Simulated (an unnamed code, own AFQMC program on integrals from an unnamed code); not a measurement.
# CuN (singlet): quantum Monte Carlo beside coupled cluster at distance Cu1–N2 = 4.726 Å, def2-SVP

How near does AFQMC come to the top of the ladder for CuN (singlet)?

Computed with the unnamed code, Gaussian basis, and an in-house AFQMC program on its integrals; all values are calculated. Level: def2-SVP, frozen cores.

To be run: PBE (unrestricted); r2SCAN (unrestricted); PBE0 (unrestricted); B3LYP (unrestricted); wB97M-V (unrestricted); B2PLYP (unrestricted); CCSD(T) on RHF; CCSDT(Q) on RHF; UHF; CCSD(T) on UHF; Phaseless AFQMC, CISD trial on UHF.

10 further runs of the same task are left out: 10 that didn't finish. Runs told in other sessions of the task aren't counted.

### Step 1. What is computed

The geometry derives from a PBE0/def2-TZVP stationary point (not a proven minimum). One bond is set to the value named and the two fragments are kept rigid.

2 atoms, charge 0, spin multiplicity 1.

Atoms are counted from 1 here; the program's logs count them from 0.

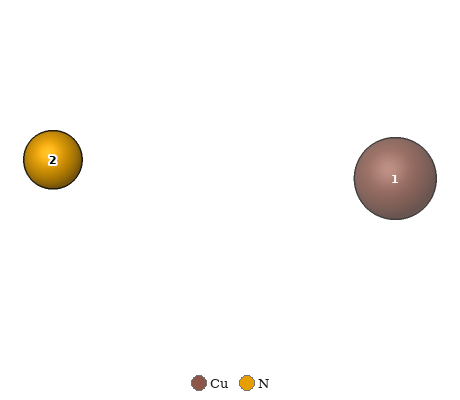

The structure; copper brown, nitrogen amber; atoms are numbered from 1 in the order of the file.

### Step 2. PBE (unrestricted)

in.yaml reads:

```yaml
crystal:
  periodic: [false, false, false]
  atoms:
    - {symbol: Cu, position_ang: [0.000000, 0.000000, 0.000000]}
    - {symbol: N, position_ang: [0.000000, 0.000000, 4.726000]}
basis:
  gaussian: {orbitals: def2-SVP}
magnetization: {spin_polarized: true, initial_magnetization: 0}
hamiltonian: {xc: {name: PBE}}
output: {orbitals: {seedname: orbitals}}
```

Command:

```bash
$ dft run in.yaml --threads 1 --pin off --events-out ev --progress --plain --max-ram 1382MiB
```

Standard output, shortened:

```text
Functional definition: PBE
  name "PBE"
  cite "Perdew, Burke & Ernzerhof, Phys. Rev. Lett. 77, 3865 (1996) doi:10.1103/PhysRevLett.77.3865"
  parent pbe
[...]
556 factors; their error is unknown
[...]
mean field -46107.04863059 eV, -1694.4027846940 hartree, gradient 4.3e-6 eV, S^2 1.989476; 29 other end points of the search recorded, 0 dependent functions left out
reference -46107.04867661 eV, -1694.4027863854 hartree; 18, 18 occupied and 27, 27 virtual orbitals, 556 factors
Total energy: -46107.04867661 eV, -1694.4027863854 hartree
```

Wall time 22 s (1 thread of AMD EPYC 9R45 (Zen 5), shared host).

From the report: ⟨S²⟩ of the determinant 1.989 (pure singlet: 0.00). The determinant of PBE (⟨S²⟩ 1.99) is far from a pure spin state, so its energy mixes those of several spin states; that is harmless only where they are near-degenerate.

### Step 3. r2SCAN (unrestricted)

Changes to in.yaml since step 2:

```diff
@@ -8,3 +8,2 @@
 magnetization: {spin_polarized: true, initial_magnetization: 0}
-hamiltonian: {xc: {name: PBE}}
-output: {orbitals: {seedname: orbitals}}
+hamiltonian: {xc: {name: r2SCAN}}
```

Launched as before.

Standard output, shortened:

```text
Functional definition: r2SCAN
  name "r2SCAN"
  cite "Furness, Kaplan, Ning, Perdew & Sun, J. Phys. Chem. Lett. 11, 8208 (2020) doi:10.1021/acs.jpclett.0c02405"
  cite "Furness, Kaplan, Ning, Perdew & Sun, J. Phys. Chem. Lett. 11, 9248 (2020) doi:10.1021/acs.jpclett.0c03077"
  parent r2scan
[...]
556 factors; their error is unknown
[...]
mean field -46114.50074389 eV, -1694.6766448068 hartree, gradient 1.7e-6 eV, S^2 1.995977; 22 other end points of the search recorded, 0 dependent functions left out
reference -46114.50077032 eV, -1694.6766457780 hartree; 18, 18 occupied and 27, 27 virtual orbitals, 556 factors
Total energy: -46114.50077032 eV, -1694.6766457780 hartree
```

Run time: 26 s. Hardware: 1 thread of AMD EPYC 9R45 (Zen 5), shared host.

From the report: ⟨S²⟩ of the determinant 1.996 (pure singlet: 0.00). The determinant of r2SCAN (⟨S²⟩ 2.00) is far from a pure spin state, so its energy mixes those of several spin states; that is harmless only where they are near-degenerate.

### Step 4. PBE0 (unrestricted)

Changes to in.yaml since step 3:

```diff
@@ -8,2 +8,3 @@
 magnetization: {spin_polarized: true, initial_magnetization: 0}
-hamiltonian: {xc: {name: r2SCAN}}
+hamiltonian: {xc: {name: PBE0}}
+output: {orbitals: {seedname: orbitals}}
```

Same command.

Standard output, shortened:

```text
Functional definition: PBE0
  name "PBE0"
  cite "Adamo & Barone, J. Chem. Phys. 110, 6158 (1999) doi:10.1063/1.478522"
  cite "Perdew, Burke & Ernzerhof, Phys. Rev. Lett. 77, 3865 (1996) doi:10.1103/PhysRevLett.77.3865"
  parent pbe
[...]
487 factors; integrals over basis functions are off by at most 1.1e-4 eV
[...]
mean field -46107.61980765 eV, -1694.4237750640 hartree, gradient 3.5e-6 eV, S^2 1.994778; 28 other end points of the search recorded, 0 dependent functions left out
reference -46107.61984204 eV, -1694.4237763276 hartree; 18, 18 occupied and 27, 27 virtual orbitals, 487 factors
Total energy: -46107.61984204 eV, -1694.4237763276 hartree
```

It took 12 s on 1 thread of AMD EPYC 9R45 (Zen 5), shared host.

From the report: ⟨S²⟩ of the determinant 1.995 (pure singlet: 0.00). The determinant of PBE0 (⟨S²⟩ 1.99) is far from a pure spin state, so its energy mixes those of several spin states; that is harmless only where they are near-degenerate.

### Step 5. B3LYP (unrestricted)

Changes to in.yaml since step 4:

```diff
@@ -8,3 +8,2 @@
 magnetization: {spin_polarized: true, initial_magnetization: 0}
-hamiltonian: {xc: {name: PBE0}}
-output: {orbitals: {seedname: orbitals}}
+hamiltonian: {xc: {name: B3LYP}}
```

Same command.

Standard output, shortened:

```text
Functional definition: B3LYP
  name "B3LYP"
  cite "Stephens, Devlin, Chabalowski & Frisch, J. Phys. Chem. 98, 11623 (1994) doi:10.1021/j100096a001"
  cite "Becke, Phys. Rev. A 38, 3098 (1988) doi:10.1103/PhysRevA.38.3098"
  cite "Lee, Yang & Parr, Phys. Rev. B 37, 785 (1988) doi:10.1103/PhysRevB.37.785"
  cite "Vosko, Wilk & Nusair, Can. J. Phys. 58, 1200 (1980) doi:10.1139/p80-159"
[...]
487 factors; integrals over basis functions are off by at most 1.1e-4 eV
[...]
mean field -46117.28589073 eV, -1694.7789970653 hartree, gradient 8.5e-7 eV, S^2 1.986632; 26 other end points of the search recorded, 0 dependent functions left out
reference -46117.28609744 eV, -1694.7790046619 hartree; 18, 18 occupied and 27, 27 virtual orbitals, 487 factors
Total energy: -46117.28609744 eV, -1694.7790046619 hartree
```

Wall time 9 s (1 thread of AMD EPYC 9R45 (Zen 5), shared host).

From the report: ⟨S²⟩ of the determinant 1.987 (pure singlet: 0.00). The determinant of B3LYP (⟨S²⟩ 1.99) is far from a pure spin state, so its energy mixes those of several spin states; that is harmless only where they are near-degenerate.

### Step 6. wB97M-V (unrestricted)

Changes to in.yaml since step 5:

```diff
@@ -8,2 +8,3 @@
 magnetization: {spin_polarized: true, initial_magnetization: 0}
-hamiltonian: {xc: {name: B3LYP}}
+hamiltonian: {xc: {name: wB97M-V}}
+output: {orbitals: {seedname: orbitals}}
```

Same command.

Standard output, shortened:

```text
Functional definition: wB97M-V
  name "wB97M-V"
  cite "Mardirossian & Head-Gordon, J. Chem. Phys. 144, 214110 (2016) doi:10.1063/1.4952647"
  cite "Becke, J. Chem. Phys. 107, 8554 (1997) doi:10.1063/1.475007"
  cite "Vydrov & Van Voorhis, J. Chem. Phys. 133, 244103 (2010) doi:10.1063/1.3521275"
  # Of w^i u^j: cxij and so on, Table III.
[...]
  gx(w, u) = 1 - cx + cx01*u + cx10*w
  gss(w, u) = css00 + css04*u^4 + css10*w + css20*w^2 + css43*w^4*u^3
  gos(w, u) = cos00 + cos10*w + (cos20 + cos21*u)*w^2 + (cos60 + cos61*u)*w^6
[...]
      + integral(e_c_pw_mod_opposite_spin*gos(b97_w_opposite, b97_u_opposite)) + vv10(b, c)
487 factors; integrals over basis functions are off by at most 1.1e-4 eV
85 factors; integrals over basis functions are off by at most 1.3e-4 eV
[...]
mean field -46112.53400089 eV, -1694.6043683346 hartree, gradient 1.6e-6 eV, S^2 1.998589; 23 other end points of the search recorded, 0 dependent functions left out
reference -46112.53404605 eV, -1694.6043699941 hartree; 18, 18 occupied and 27, 27 virtual orbitals, 487 factors
Total energy: -46112.53404605 eV, -1694.6043699941 hartree
```

Wall time 45 s (1 thread of AMD EPYC 9R45 (Zen 5), shared host).

From the report: ⟨S²⟩ of the determinant 1.999 (pure singlet: 0.00). The determinant of wB97M-V (⟨S²⟩ 2.00) is far from a pure spin state, so its energy mixes those of several spin states; that is harmless only where they are near-degenerate.

### Step 7. B2PLYP (unrestricted)

Changes to in.yaml since step 6:

```diff
@@ -8,3 +8,3 @@
 magnetization: {spin_polarized: true, initial_magnetization: 0}
-hamiltonian: {xc: {name: wB97M-V}}
-output: {orbitals: {seedname: orbitals}}
+hamiltonian: {xc: {name: B2PLYP}}
+correlation: {electrons: outside_noble_gas}
```

The command is unchanged.

Standard output, shortened:

```text
Functional definition: B2PLYP
  name "B2PLYP"
  cite "Grimme, J. Chem. Phys. 124, 034108 (2006) doi:10.1063/1.2148954"
  cite "Becke, Phys. Rev. A 38, 3098 (1988) doi:10.1103/PhysRevA.38.3098"
  cite "Lee, Yang & Parr, Phys. Rev. B 37, 785 (1988) doi:10.1103/PhysRevB.37.785"
[...]
487 factors; integrals over basis functions are off by at most 1.1e-4 eV
[...]
mean field -46102.47119398 eV, -1694.2345670016 hartree, gradient 2.3e-6 eV, S^2 2.002124; 19 other end points of the search recorded, 0 dependent functions left out
10 core orbitals not correlated: weight in the atoms' cores, before any rotation towards them, 1.000 or more for the frozen orbitals, at most 0.000 for the correlated occupied ones
reference -46102.47132208 eV, -1694.2345717091 hartree; 8, 8 occupied and 27, 27 virtual orbitals, 487 factors
second order -11.31003941 eV of doubles, -0.00000000 eV of singles
Total energy: -46105.52503272 eV, -1694.3467935053 hartree
```

It took 15 s on 1 thread of AMD EPYC 9R45 (Zen 5), shared host.

From the report: ⟨S²⟩ of the determinant 2.002 (pure singlet: 0.00). The determinant of B2PLYP (⟨S²⟩ 2.00) is far from a pure spin state, so its energy mixes those of several spin states; that is harmless only where they are near-degenerate.

### Step 8. CCSD(T) on RHF

in.yaml reads:

```yaml
crystal:
  periodic: [false, false, false]
  atoms:
    - {symbol: Cu, position_ang: [0.000000, 0.000000, 0.000000]}
    - {symbol: N, position_ang: [0.000000, 0.000000, 4.726000]}
basis:
  gaussian: {orbitals: def2-SVP}
magnetization: {spin_polarized: false}
correlation: {method: ccsd_t, electrons: outside_noble_gas, hamiltonian_folder: ham}
```

Same command.

Standard output, shortened:

```text
Functional definition: HF
  name "HF"
  cite "Fock, Z. Phys. 61, 126 (1930) doi:10.1007/BF01340294"
  parent pbe
[...]
487 factors; integrals over basis functions are off by at most 1.1e-4 eV
[...]
mean field -46061.88393671 eV, -1692.7430128076 hartree, gradient 5.0e-6 eV, S^2 0.000000; 12 other end points of the search recorded, 0 dependent functions left out; unrestricted orbitals would lower it
[...]
determinant -46061.88393671 eV, -1692.7430128076 hartree, with singles and doubles -46074.09048703 eV, -1693.1915952582 hartree
determinant -46061.14817321 eV, -1692.7159739981 hartree, with singles and doubles -46073.56864161 eV, -1693.1724177925 hartree
determinant -46060.39615041 eV, -1692.6883376699 hartree, with no singles and doubles
determinant -46061.88393671 eV, -1692.7430128076 hartree, with singles and doubles -46075.08992504 eV, -1693.2283239275 hartree
determinant -46061.14817321 eV, -1692.7159739981 hartree, with singles and doubles -46075.05318989 eV, -1693.2269739355 hartree
[...]
unrestricted determinant -46067.84757950 eV, -1692.9621726382 hartree, S^2 2.0080
10 core orbitals not correlated: weight in the atoms' cores, before any rotation towards them, 1.000 or more for the frozen orbitals, at most 0.000 for the correlated occupied ones
reference -46061.88393671 eV, -1692.7430128076 hartree; 8, 8 occupied and 27, 27 virtual orbitals, 487 factors
second order -12.72540430 eV of doubles, -0.00000000 eV of singles
cycle   1  -10.87646059 eV  change   -7.2e-1 eV  update   1.5e-1
[...]
cycle  35  -13.20598881 eV  change    2.2e-6 eV  update   5.4e-7
perturbative correction -1.78022251 eV, -0.0654219707 hartree
WARN: the results are in doubt because among natural orbitals full CI differs from the method by +0.288 eV
Total energy: -46076.87014802 eV, -1693.2937459156 hartree
In doubt: among natural orbitals full CI differs from the method by +0.288 eV
```

It took 4.2 s on 1 thread of AMD EPYC 9R45 (Zen 5), shared host.

From the report: correlation -14.9862 eV; T1 0.098; largest double amplitude 0.89. Mind the lines of doubt at the end of the log.

This run also writes the integrals to the folder ham.

(Continued in part 2 of 2.)
